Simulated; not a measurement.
# Band structure of KTaO₃

KTaO₃, cubic, space group Pm3̄m (No. 221), with a = 3.984 Å. These bands were taken from a PBEsol calculation by the program (a plane-wave cutoff of 600 eV and 6 × 6 × 6 k-points). Dots are the computed points. Zero is the top of the valence band.

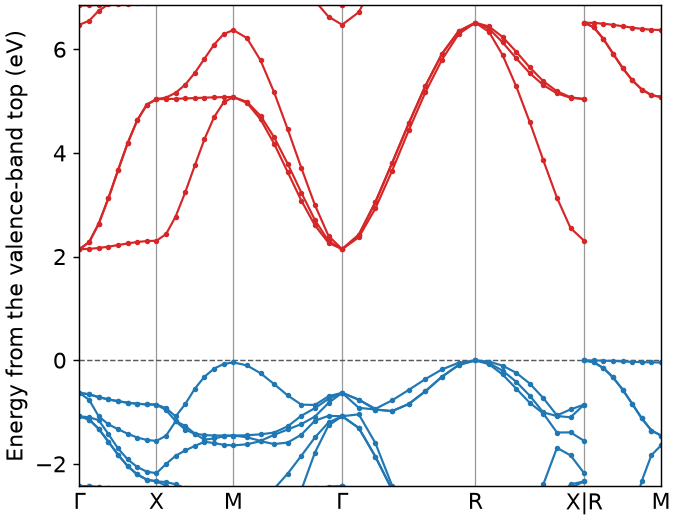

Along this path the valence-band top lies at R and the conduction-band bottom at Γ. The gap between them is 2.15 eV and indirect; the smallest vertical gap is 2.77 eV, at Γ. Gaps from PBEsol tend to fall short of measured ones, often by a third or more. No spin–orbit coupling is included, which for Ta changes the bands noticeably.

| point | highest filled (eV) | lowest empty (eV) | difference (eV) |
| --- | --- | --- | --- |
| Γ | −0.63 | 2.15 | 2.77 |
| X | −0.85 | 2.31 | 3.16 |
| M | −0.04 | 5.08 | 5.12 |
| R | 0.00 | 6.52 | 6.52 |

The run (SCF, dense-mesh levels and bands, from a saved state, PBEsol, KTaO3, 5 atoms, k-mesh 6×6×6, cutoff 600 eV, dense mesh 12×12×12) took 2.9 s on 4 threads of Arm Neoverse V2, shared host. The earlier runs whose files it reads are not counted.
